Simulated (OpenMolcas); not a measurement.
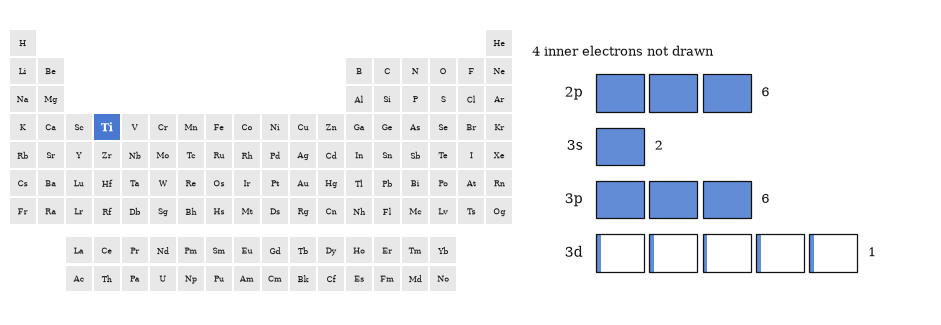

Left, the place of titanium in the periodic table; right, the outer shells of the leading configuration of the lowest level: a box for each of the 2l + 1 orbitals, shaded by the share of the shell that is filled, with the electron count at the right.

# Multiconfigurational calculation for Ti³⁺

System: Ti³⁺, among 6 point charges of −2.2 e at 1.83 Å, octahedron (Oh), whose field is part of the energies.
Method: state-averaged SS-CASPT2, IPEA shift 0.25, imaginary shift 0.1 hartree, closed shells 3s 3p correlated, active space 1 electron in the shell 3d, basis ANO-RCC-VDZP, DKH2 scalar Hamiltonian, spin-orbit coupling by RASSI with atomic mean-field integrals (OpenMolcas).

**Input file**
```
&GATEWAY
Coord
1

Ti 0.0 0.0 0.0
Basis=ANO-RCC-VDZP
Group=XYZ
NoMove
AngMom=0.0 0.0 0.0
AMFI
XField
3 Angstrom 0
1.830000 0.000000 0.000000 -2.200000
0.000000 1.830000 0.000000 -2.200000
0.000000 0.000000 1.830000 -2.200000
&SEWARD
&RASSCF
FileOrb=start.orb
Symmetry=1
Spin=2
nActEl=1 0 0
Inactive=3 6
Ras2=5 0
CIRoot=5 5 1
SDav=5
CIMx=300
Iter=120 100
PrWF=0.3
OrbListing=Nothing
MaxOrb=0
>>> COPY $Project.JobIph JOB001
&RASSI
NrOfJobIphs=1 5
1 2 3 4 5
IphNames
JOB001
EJob
SpinOrbit
DIPRint=1.0
SOCoupling=1000.0
Subsets=2
Property=9
'ANGMOM' 1 'ANGMOM' 2 'ANGMOM' 3 'MLTPL  1' 1 'MLTPL  1' 2 'MLTPL  1' 3
'AMFI' 1 'AMFI' 2 'AMFI' 3
SOProperty=3
'ANGMOM' 1 'ANGMOM' 2 'ANGMOM' 3
>>> COPY JOB001 $Project.JobIph
&CASPT2
Multistate=5 1 2 3 4 5
NoMult
Frozen=2 3
IPEA=0.25
Imaginary=0.1
MaxIter=60
WThr=0.0 0.3 0.05
PrWF=0.5
NoMix
```

The file start.orb holds starting orbitals from an earlier step. A driver script formed the levels outside the program, from RASSI's spin-orbit matrix and the CASPT2 energies (for multi-state variants, the effective Hamiltonian), averaged over the components of each term or state. The log and the time are those of the CASPT2 step.

Run as:
```bash
OMP_NUM_THREADS=1 MOLCAS_MEM=1689 MOLCAS_PROJECT=a pymolcas a.inp > a.log  # once for each step of the input, in one work folder
```

**Output (extracts)**
```
--- CASPT2 ---
Orbital specifications:
      -----------------------

      Symmetry species                           1   2
                                                ag  au
      Frozen orbitals                            2   3
      Inactive orbitals                          1   3
      Active orbitals                            5   0
      Secondary orbitals                         7  13
      Deleted orbitals                           0   0
      Number of basis functions                 15  19
Type of calculation                        SS-CASPT2
      Fock operator                              state-specific
      IPEA shift                                 0.25
      Real shift                                 0.00
      Imaginary shift                            0.10
      The input orbitals will be transformed to quasi-canonical
Reference energy:        -862.5643044045
      E2 (Non-variational):      -0.2117549256
      Shift correction:          -0.0000892602
      E2 (Variational):          -0.2118441858
      Total energy:            -862.7761485903
      Residual norm:              0.0000000558
      Reference weight:           0.95989
      Contributions to the CASPT2 correlation energy
      Active & Virtual Only:          0.0000000002
      One Inactive Excited:          -0.0404863240
      Two Inactive Excited:          -0.1712686017
Reference energy:        -862.5643044045
      E2 (Non-variational):      -0.2117548857
      Shift correction:          -0.0000892602
      E2 (Variational):          -0.2118441458
      Total energy:            -862.7761485504
      Residual norm:              0.0000000558
      Reference weight:           0.95989
      Contributions to the CASPT2 correlation energy
      Active & Virtual Only:          0.0000000002
      One Inactive Excited:          -0.0404862833
      Two Inactive Excited:          -0.1712686026
::    CASPT2 Root  1     Total energy:   -862.77614859
::    CASPT2 Root  2     Total energy:   -862.77614855
::    CASPT2 Root  3     Total energy:   -862.77614875
::    CASPT2 Root  4     Total energy:   -862.71268298
::    CASPT2 Root  5     Total energy:   -862.71260101
```

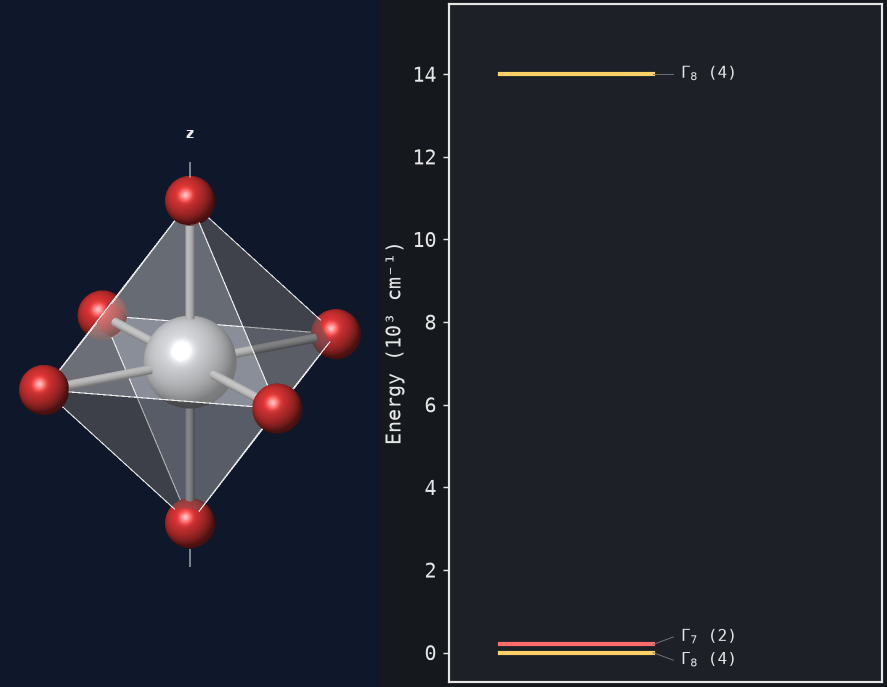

Ti³⁺ (3d) among 6 point charges of −2.2 e at 1.83 Å, arranged as: octahedron (Oh), with its levels. Labels give the representation in O, Td, D4 or D3 as the site allows (double group for half-integer spin) where it could be assigned and, in brackets, the degeneracy; spin-free states, where drawn, share the zero of the spin-orbit levels. The ground level is Γ₈, 4-fold degenerate, 100 % from states of spin multiplicity 2. The next level lies at 198 cm⁻¹ (Γ₇).

**Summary**

- outcome: converged
- energy of the lowest spin-free term: −862.77615 hartree
- energy of the lowest spin-orbit level: −862.77646 hartree
- CASPT2 correlation energy: −0.2118 hartree
- largest spread among components of a term: 18.0 cm⁻¹
- lowest reference weight: 0.960
- hardware: 1 thread of Intel Xeon @ 2.50GHz (Skylake/Cascade Lake), 16 GiB of memory available, shared host
- wall time: 0.67 s

**Remarks**

Caveats: point charges lack covalency, field too small at true ligand charges.
